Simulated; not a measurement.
## BP (F-43m): ε0 against volume, fitted and tested on a withheld row

System: BP (F-43m), 1 B and 1 P in the cell. From the study “BP (F-43m): zone-centre modes under pressure”.

Method: DFT LDA, scalar-relativistic, plane waves, PAW; PAW set soft_1. Settings shared by all rows: cutoff 420 eV. The PAW files were made for PBE; the program adapts parts of them to the functional of the run, but their partial waves stay those of PBE, an approximation that was not tested in this session. Only the zone centre was solved, so an instability at another wavevector cannot show here.

Each row is one cell with its response, relaxed at fixed volume as far as symmetry leaves anything free; energies are extrapolated to zero smearing, and E0 is that at rest; shape and atoms are relaxed in each cell where symmetry leaves them free.

Results; the value marked ? is withheld:

| volume (Å³/atom) | ε0 |
| --- | --- |
| 10.187 | 9.5256 |
| 10.414 | ? |
| 10.64 | 9.4391 |
| 10.866 | 9.4037 |
| 11.093 | 9.3737 |
| 11.206 | 9.3607 |
| 11.319 | 9.3490 |
| 11.546 | 9.3299 |
| 11.772 | 9.3164 |
| 11.998 | 9.3085 |

What ε0 should the row at volume = 10.414 Å³/atom hold? Fit a suitable law to the other rows.

**Law.** No simple law fixes how ε0 follows the volume; over a few percent its logarithm is smooth, so a cubic in u = ln(V/11.206) is fitted. In symbols, ln ε0 = c0 + c1 u + c2 u² + c3 u³.

**Fit.** Least squares on 9 rows gives c0 = 2.23652, c1 = -0.130347, c2 = 0.64433 and c3 = 0.918855.

| volume (Å³/atom) | ln ε0 | computed | fit | computed − fit |
| --- | --- | --- | --- | --- |
| 10.187 | 2.2540 | 9.5256 | 9.52583 | -0.00023 |
| 10.64 | 2.2449 | 9.4391 | 9.43927 | -0.00017 |
| 10.866 | 2.2411 | 9.4037 | 9.40387 | -0.00017 |
| 11.093 | 2.2379 | 9.3737 | 9.37369 | 0.00001 |
| 11.206 | 2.2365 | 9.3607 | 9.36070 | 0.00000 |
| 11.319 | 2.2353 | 9.3490 | 9.34908 | -0.00008 |
| 11.546 | 2.2332 | 9.3299 | 9.32990 | 0.00000 |
| 11.772 | 2.2318 | 9.3164 | 9.31636 | 0.00004 |
| 11.998 | 2.2309 | 9.3085 | 9.30839 | 0.00011 |

At u = 0 the slope d ln ε0 / d ln V is -0.13, so ε0 falls as the cell expands.

**Prediction.** At volume = 10.414 Å³/atom, the fit gives ln ε0 = 2.2492, so the law predicts 9.47990. The computed value is 9.4798, 0.00010 below the prediction (under 0.1 % of it). The row lies between fitted rows, so this is an interpolation.

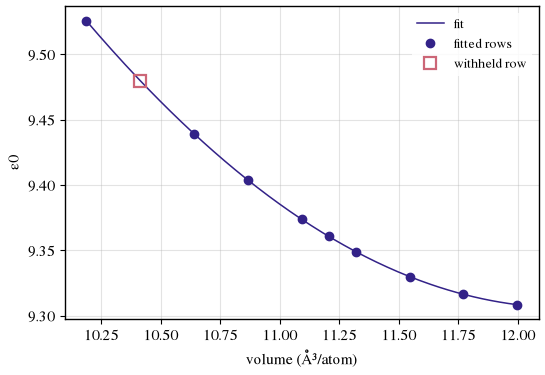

The rows, the fitted law and the withheld row.

Measured cost of this study's runs, whether or not they are used above (LDA, BP, 2 atoms, cutoff 420 eV), all on 4 threads of Arm Neoverse V1, shared host:

| run | k-mesh | runs | wall time |
| --- | --- | --- | --- |
| cell relaxation | 10×10×10 | 1 | 2.5 s |
| cell relaxation | 12×12×12 | 1 | 2.3 s |
| DFPT phonons and Raman tensors | 12×12×12 | 1 | 29 s |
| SCF | 12×12×12 | 9 | 0.68 to 0.74 s each |
| DFPT phonons | 12×12×12 | 9 | 11 s each |

[Hosts, paths, dates, database ids (printed as entryN), source tags and the programs' standing remarks are cut or masked in the printed files.]
